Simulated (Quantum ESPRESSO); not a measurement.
# Fe₂B: moments and energy under compression and expansion

Fe₂B (space group I4/mcm, No. 140); a = 5.099 Å and c = 4.240 Å. Three magnetic states were followed over a range of volumes, computed with PBE in Quantum ESPRESSO (a plane-wave cutoff of 544 eV and 8 × 8 × 8 k-points); the cell was scaled and nothing relaxed.

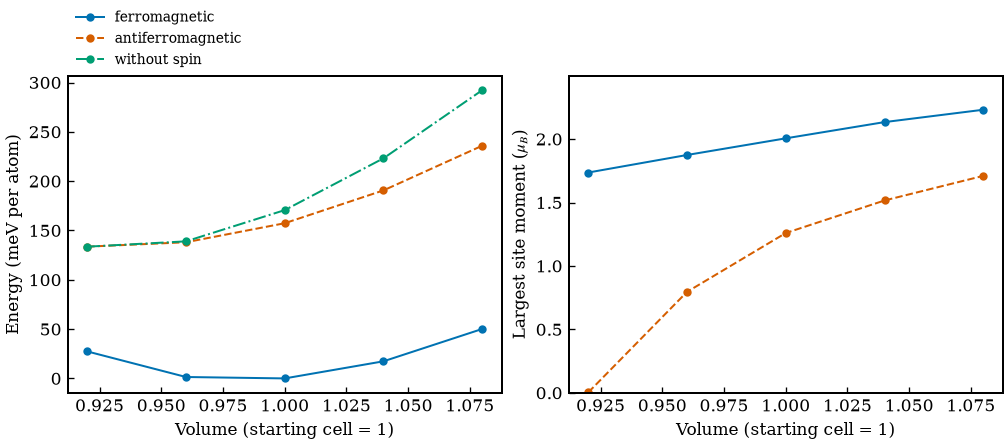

In the antiferromagnetic state all 3 magnetic neighbours at 2.43 Å are antiparallel. Of the states tried, the ferromagnetic one is lowest at every volume. In the ferromagnetic state the largest moment grows from 1.74 to 2.23 μB as the cell expands from 0.92 to 1.08. In experiment too, the crystal is a ferromagnet.

Wall times in the study that this comes from, which may hold more runs than are used here (Quantum ESPRESSO's pw.x, SCF, Fe2B, 6 atoms, k-mesh 8×8×8, cutoff 544.2 eV), all on 4 MPI ranks of Arm Neoverse V1, shared host:

| level | runs | wall time |
| --- | --- | --- |
| PBE, spin-polarised | 10 | 50 s to 3 min each |
| PBE | 5 | 20 to 33 s each |

[This study's Quantum ESPRESSO runs used version 7.5.]
